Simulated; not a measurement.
# Co_Li (+2) in a 54-atom cell of LiF (Fm-3m), part 2 of 2

Wanted: the geometry of Co_Li at charge +2 in LiF (Fm-3m), and the states that it brings. We take a cell of 54 host atoms with 1 Li taken out and 1 Co put in.

Plane-wave PAW DFT, PBEsol; relaxation and single points of a defect supercell at fixed charge in a uniform background.

So far: The starting structure; Relaxation, PBEsol.

## Step 2: Relaxation, PBEsol (continued)

Level of this step: plane-wave PAW DFT, PBEsol; relaxation of all atoms of a defect supercell at fixed charge in a uniform background; PAW set soft_1.

Step by step:

```
step  energy less that of the first step (eV)  largest force component (eV/Å)
   1                                   0.0000                          1.7196
   2                                  -1.1095                          1.8345
   3                                  -1.8869                          1.5820
   4                                  -2.0845                          0.1825
   5                                  -2.0964                          0.0574
   6                                  -2.0861                          0.2392
   7                                  -2.1014                          0.0180
```

Relaxation step 6 was tried and not accepted.

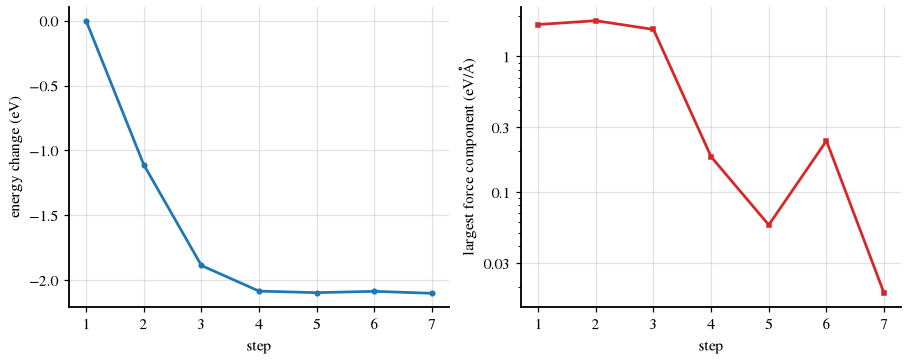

Energy and largest force along the relaxation.

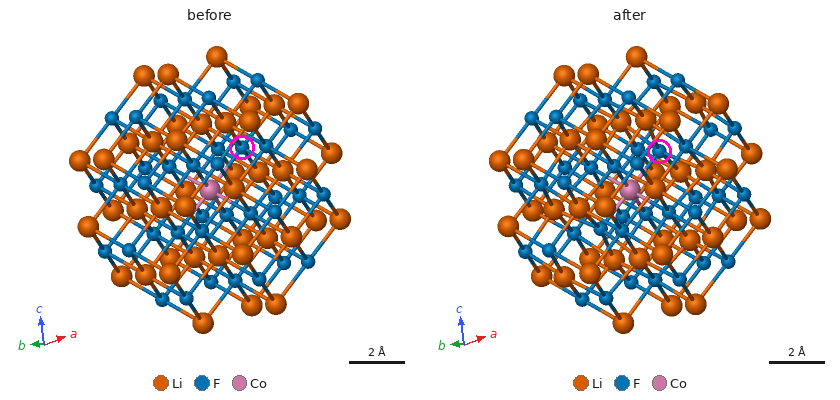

Before and after: the atoms that start within 5 Å of the centre. F46, which moves most, is ringed if it is among them.

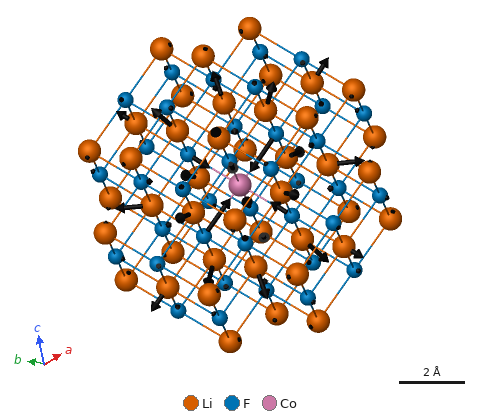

Displacements in the relaxation from the typed sites near the centre, exaggerated, the mean shift taken out; the longest in the cell stands for 0.18 Å.

The atoms that moved most (Å, from the sites as typed, ahead of the random displacement, the mean shift of all atoms taken out):

```
atom      dx      dy      dz  length
 F46  -0.004  -0.176  -0.003   0.176
 F32   0.002   0.175   0.004   0.175
Li39   0.086   0.001   0.088   0.123
Li13  -0.088  -0.001   0.086   0.123
Li45  -0.085  -0.001  -0.087   0.122
Li49  -0.097  -0.073  -0.003   0.121
Li35   0.087   0.000  -0.084   0.121
Li33  -0.001  -0.073  -0.096   0.121
```

The largest force component ends at 0.0180 eV/Å, within the tolerance of 0.02 eV/Å. The energy fell by 2.10 eV, counted from the randomly displaced start.

Neighbours of Co51 at the end:

```
atom  distance (Å)
 F32         1.828
 F46         1.828
 F50         1.910
 F28         1.911
 F44         1.912
 F34         1.913
Li37         2.950
 Li9         2.951
Li15         2.952
Li49         2.952
Li21         2.952
Li47         2.952
Li53         2.953
Li33         2.953
Li13         2.954
Li45         2.955
```

## Step 3: Single point

Defect states can disperse in a cell of this size, so the energy is taken again at a 2×2×2 shifted mesh, on the relaxed structure. This run also reports how far each state near the gap is spread, and the spin density at the nuclei.

The sampling is now a 2×2×2 shifted mesh.

qp2_M2.point/input.yaml reads:

```yaml
crystal:
  checkpoint: "../qp2_M2.relax.run"
  host: checkpoint
total_charge: 2
basis:
  ecutwfc: 420
  xc_grid: 2
hamiltonian:
  xc: pbesol
  pseudopotentials: { kind: paw, paw: { folder: soft_1 }, xc_functional: pbe }
kpoints:
  mp_grid: { grid: [2, 2, 2], shift: [0.5, 0.5, 0.5] }
magnetization:
  spin_polarized: true
  initial_magnetization: 2
  spin_locking: { lock_magnetization: hard }
scf:
  occupations: { method: fermi_dirac, width: 0.01 }
  max_iter: 80
output:
  forces: true
  eigenvalues: true
  charged_corrections:
    epsilon: 2.09
    static_epsilon: 9.46
    defect_position: [0.666667, 0.666667, 0.333333]
  eigenstates: { localisation: true }
  populations: true
  efg: {}
checkpoint:
  read: "../qp2_M2.relax.run"
  write: "../qp2_M2.point.run"
  compress: false
  write_wavefunctions: false
  write_every: 100000
```

Command:

```sh
dft run input.yaml --threads 4 --pin off --max-ram 7536MiB --backend cpu --events-out ev --progress --plain --runs-dir out
```

Numbers of over 12 decimals in the logs are rounded to 6 here.

What it wrote:

```text
[...]
crystal.checkpoint: the structure is that of <dir>, a `relax` run, at its step 7: its result, under pbesol at a charge of 2 e; 54 atoms read, 1 with a starting moment; crystal.structure_sha256 for this input is
[...]
Crystal: 54 atoms, lattice volume = 434.138 Å³
Basis set: ecut = 420 eV, 8441 PW (Γ), exchange–correlation on 120×120×120 points (8 copies of the dense FFT grid, shifted against one another)
Bands: 196, of which v1, the nominal top of the filled ones, is band 141 counted from 1 (140 counted from 0)
Symmetry: 1 space group operations
[...]
k-points: 4 of 8 (time reversal used)
[...]
Stability of the state it starts from, as read at its close in the collinear treatment: not read negative (Ritz values of 1 − χ₀K, real part plus size of imaginary part, from 0.24 to 0.71, by its mixing steps under no symmetry); [...]
Starting moments: Σ|m| = 2 μB on 1 of 54 sites; this step starts from the density that it was given
[...]
iter 1 solved again at ethr=8.23e-7 eV; its pass at ethr=3.10e-3 eV (dr2=2.32e-3 eV) is discarded
[...]
SCF iter   7: F=-32071.324683 eV  HF=-32071.324683 eV  |F-HF|=1.10e-8  |Δ(HF+E_count)|=   1.86e-8  Δρ=1.98e-6 (↑1.67e-6 ↓1.98e-6)  dr2=2.74e-8  dr2_m=2.82e-9  M=2.000 μB ∫|m|=2.181 μB  ethr=3.55e-11  ⟨swp⟩=9.6  Hψ=6972  notcnv=0
SCF 1 converged in 7 iterations: F = -32071.324683 eV  dr2 = 2.74e-8
[...]
SCF converged after 7 iterations
[...]
Magnetization: 2.0000 μB (142.0000 up, 140.0000 down)
Absolute magnetization: 2.1772 μB (∫|ρ↑−ρ↓|, with the PAW one-centre terms)
[...]
Per-site moments (μB) at R_I (Å): [(0.000457197, 0.799207), (-0.000275259, 0.794835), (-2.8331564464443317e-8, 0.828340), [... 51 left out ...]
Free energy (F): -32071.324683 eV
[...]
Internal energy: -32071.324683 eV  (E = F + TS)
E sigma→0 (E₀):  -32071.324683 eV
Fermi energy:    3.070176 (↑ 3.202230, ↓ 3.069998) eV
[...]
--- Forces (eV/Å), atoms counted from 1 ---
  atom   1  Li     0.00195992    -0.00455855    -0.00208480
  atom   2  F     -0.00703944    -0.01077710    -0.00060651
  [... 6 atoms left out ...]
  atom   9  Li     0.00025757     0.00034557     0.00097194
  [... 18 atoms left out ...]
  atom  28  F     -0.00022062    -0.01032689    -0.01621683
  [... 3 atoms left out ...]
  atom  32  F     -0.01162227    -0.02076434    -0.01385943
  [... 1 atom left out ...]
  atom  34  F      0.01031864     0.01393567     0.00591340
  [... 9 atoms left out ...]
  atom  44  F     -0.01226214    -0.01492348     0.00368466
  atom  45  Li    -0.00144870     0.00646118     0.00223791
  atom  46  F      0.01573959     0.01962584     0.01453298
  atom  47  Li    -0.00168246     0.00076586    -0.00006796
  [... 2 atoms left out ...]
  atom  50  F     -0.00422667     0.01298277     0.01496284
  atom  51  Co     0.01053975     0.00132010    -0.01211538
  [... 3 atoms left out ...]
  max |Σ_I F_I| component: 3.10e-7 eV/Å
--- PAW observables at the nuclei: V_zz in 10²¹ V/m², potentials from the cell's mean, atoms counted from 1 ---
  [... 16 lines on atoms farther from the defect left out ...]
  atom   9  Li V_zz =    -0.074983   η = 0.6791   by run symmetry: allowed
            electrostatic potential = -167.169453 V   contact ρ = 92.991416 e/Å³   contact ρ_s (e/Å³): all electrons -0.000396, valence -0.000395
  [... 36 lines on atoms farther from the defect left out ...]
  atom  28  F  V_zz =    +8.648113   η = 0.3696   by run symmetry: allowed
[...]
atom  32  F  V_zz =   +14.982740   η = 0.0009   by run symmetry: allowed
[...]
atom  34  F  V_zz =    +8.571918   η = 0.3685   by run symmetry: allowed
[...]
atom  44  F  V_zz =    +8.577558   η = 0.3725   by run symmetry: allowed
[...]
atom  45  Li V_zz =    -0.077651   η = 0.8015   by run symmetry: allowed
[...]
atom  46  F  V_zz =   +14.972430   η = 0.0009   by run symmetry: allowed
[...]
atom  47  Li V_zz =    -0.075445   η = 0.6595   by run symmetry: allowed
[...]
atom  50  F  V_zz =    +8.652390   η = 0.3730   by run symmetry: allowed
[...]
atom  51  Co V_zz =    -7.375756   η = 0.0277   by run symmetry: allowed
[...]
--- Charged-cell corrections in eV (Makov–Payne, q = +2.000 e, ε = 2.090 of the electrons, 9.460 with the ions) ---
[...]
E_corr1          = +5.256127  (monopole, q²α_M/2εL)
  F Makov-Payne    = n/a  (the rows are of the electrons' constant alone; dft place-levels tells what screens the charge)
[...]
--- Band table (eV; the first three rows and the last of 8) ---
[...]
[... further k-points left out ...]
--- Löwdin populations: 54 sites ---
  site symbol       q [e]    m [muB]
     0     Li      2.2112     0.0006
     1      F      7.7139    -0.0003
  [... 6 atoms left out ...]
     8     Li      2.2176    -0.0000
  [... 18 atoms left out ...]
    27      F      7.5875     0.0918
  [... 3 atoms left out ...]
    31      F      7.5365    -0.0351
  [... 1 atom left out ...]
    33      F      7.5888     0.0926
  [... 9 atoms left out ...]
    43      F      7.5886     0.0928
    44     Li      2.2177     0.0002
    45      F      7.5366    -0.0350
    46     Li      2.2176    -0.0000
  [... 2 atoms left out ...]
    49      F      7.5872     0.0921
    50     Co     15.4565     1.6876
  [... 3 atoms left out ...]
  spilling = 0.005425 (of n_electrons = 282.000000)
```

The job ended after 70 s (4 threads of Arm Neoverse V1, shared host; peak memory 2 GiB; 4.3 min of CPU time).

Under PBEsol at a 2×2×2 shifted mesh the largest force component on this structure is 0.02 eV/Å.

From eigenstates.tsv, first k-point; energies on the run's zero. The participation number counts the atoms that a state is spread over, of 54; bands count from 0.

```
spin  band  energy (eV)  occupation  participation  largest share on  share
down   134        1.408        1.00           16.1               F26   0.09
down   135        1.410        1.00           15.8               F12   0.11
down   136        1.453        1.00           21.4               F52   0.06
down   137        1.458        1.00           19.7               F26   0.08
down   138        2.862        1.00            1.5              Co51   0.80
down   139        2.866        1.00            1.6              Co51   0.80
down   140        3.265        0.00            1.4              Co51   0.83
down   141        4.748        0.00            1.9              Co51   0.71
down   142        4.840        0.00            1.8              Co51   0.73
down   143       10.346        0.00           39.1              Co51   0.06
down   144       11.617        0.00           49.9               F32   0.04
  up   136        1.411        1.00           16.6               F12   0.09
  up   137        1.450        1.00           21.1               F52   0.06
  up   138        1.460        1.00           21.0               F26   0.07
  up   139        1.940        1.00            2.1              Co51   0.68
  up   140        1.955        1.00            2.2              Co51   0.66
  up   141        2.847        1.00            2.7              Co51   0.58
  up   142        3.588        0.00            2.4              Co51   0.62
  up   143       10.278        0.00           36.2              Co51   0.07
  up   144       11.589        0.00           49.8               F32   0.03
  up   145       12.076        0.00           39.2               F32   0.06
  up   146       12.122        0.00           47.2                F6   0.04
```

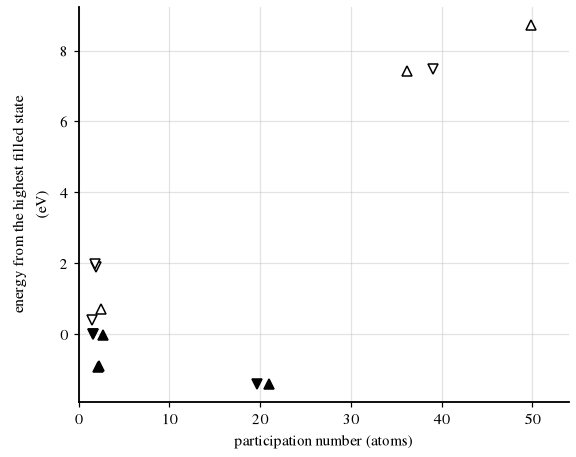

States next to the filling edge at the first k-point: energy against spread. Filled marks are occupied, open marks empty; triangles up and down are the spins.

Under PBEsol at the first k-point of a 2×2×2 shifted mesh, the highest filled state is spin down, spread over 2 of 54 atoms, and the lowest empty one, 0.40 eV above it, is spin down, spread over 1 of 54 atoms.

Valence electrons by atom (Löwdin), nearest atoms first, with the excess over far atoms of the same element, which can also hold differences between inequivalent host sites (the log counts sites from 0):

```
atom  distance from the centre (Å)  electrons  excess
Co51                          0.01     15.456       -
 F46                          1.83      7.537  -0.178
 F32                          1.83      7.537  -0.178
 F28                          1.91      7.587  -0.127
 F44                          1.91      7.589  -0.126
 F34                          1.91      7.589  -0.126
 F50                          1.91      7.587  -0.127
Li47                          2.95      2.218   0.004
```

The largest moments in the atoms' spheres: Co51 1.58, F44 0.08, F34 0.08, F50 0.08, F28 0.08, F32 -0.03 μB.

Contact couplings A = (2/3) μ0 ge μB gN μN ρs / (2S h), for each element's most abundant magnetic isotope:

```
atom  isotope  distance from the centre (Å)  contact spin density (e/Å³)  A (MHz)
Co51     59Co                          0.01                        -2.19   -172.0
 F44      19F                          1.91                        0.384    119.9
 F34      19F                          1.91                        0.384    119.8
 F28      19F                          1.91                        0.380    118.4
 F50      19F                          1.91                        0.380    118.3
 F32      19F                          1.83                       0.0435     13.5
 F46      19F                          1.83                       0.0435     13.5
 F38      19F                          4.48                      0.00435      1.4
 F22      19F                          4.48                      0.00430      1.3
 F18      19F                          4.48                      0.00429      1.3
```

From the caveats of place-levels on the PBEsol run of this state at a 2×2×2 shifted mesh, each cut to its opening words:

- charge +2 (2 μB): it parts from the run that its charge is read beside by 2 carriers, of which the mean alone is read, by its potential at epsilon 2.09, taken for that of held [...]
- charge +2 (2 μB): its alignment with the host at atomic sites is doubtful: the cell is too small to show whether the defect's potential has decayed: take a larger one

## Step 4: Outcome

```
charge                                                                 : +2
total moment                                                           : 2.00 μB, locked in the input
energy over the lowest state of this charge, uncorrected               : 0.58 eV
energy gained in the first finished relaxation of this state as set up : 2.10 eV, from the randomly displaced start
largest displacement from the ideal sites                              : 0.18 Å
neighbours of Co51                                                     : F 1.83, F 1.83, F 1.91, F 1.91, F 1.91, F 1.91 Å
correction by place-levels, image charge and alignment (PBEsol)        : 2.03 eV
move of Co51 off its site                                              : 0.00 Å
highest filled state at the first k-point                              : spin down, spread over 2 of 54 atoms
lowest empty state at the first k-point                                : 0.40 eV above it, spin down, spread over 1 of 54 atoms
largest moment in an atom's sphere                                     : 1.58 μB on Co51
largest contact hyperfine coupling                                     : -172 MHz (59Co, Co51)
```

In words: At charge +2 the cell relaxes by 2.10 eV from its start (a figure that depends in part on that start) in its first finished relaxation; after the last one (PBEsol) atoms stand up to 0.18 Å from the ideal sites; at the first k-point the highest filled state is spread over 2 of 54 atoms and the lowest empty one lies 0.40 eV above it. place-levels (PBEsol) holds charge +2 at 0 μB (lowest), 4 μB (0.59 eV over the lowest) and 2 μB (0.62 eV over the lowest), and puts (+2/+1) at 1.93 eV above the valence top, with a gap of 9.06 eV. Another run of this charge, with another spin or start, lies 0.58 eV lower under PBEsol at a 2×2×2 shifted mesh, so this is not the ground state. The energy fell by 2.101 eV from the randomly displaced start; against the sites as typed, F46 ends farthest off, by 0.18 Å, once the mean shift is taken out. Limits: the images are only 8.5 Å apart; PBEsol makes the gap too small and tends to spread out bound carriers.

[Logs are printed without paths, hosts, clocks, repeated set-up lines and the standing remarks that a program may print on its own settings, such as how far it seeks lower states.]

[Hosts, paths, dates, database ids (printed as entryN), source tags and the programs' standing remarks are cut or masked in the printed files.]

[A defect's name tells the site on which it was built; relaxed atoms can leave that site.]

[For some hosts the program warned that the k-mesh of the response run may be too coarse for force constants and the static dielectric constant; such warnings are not shown here.]
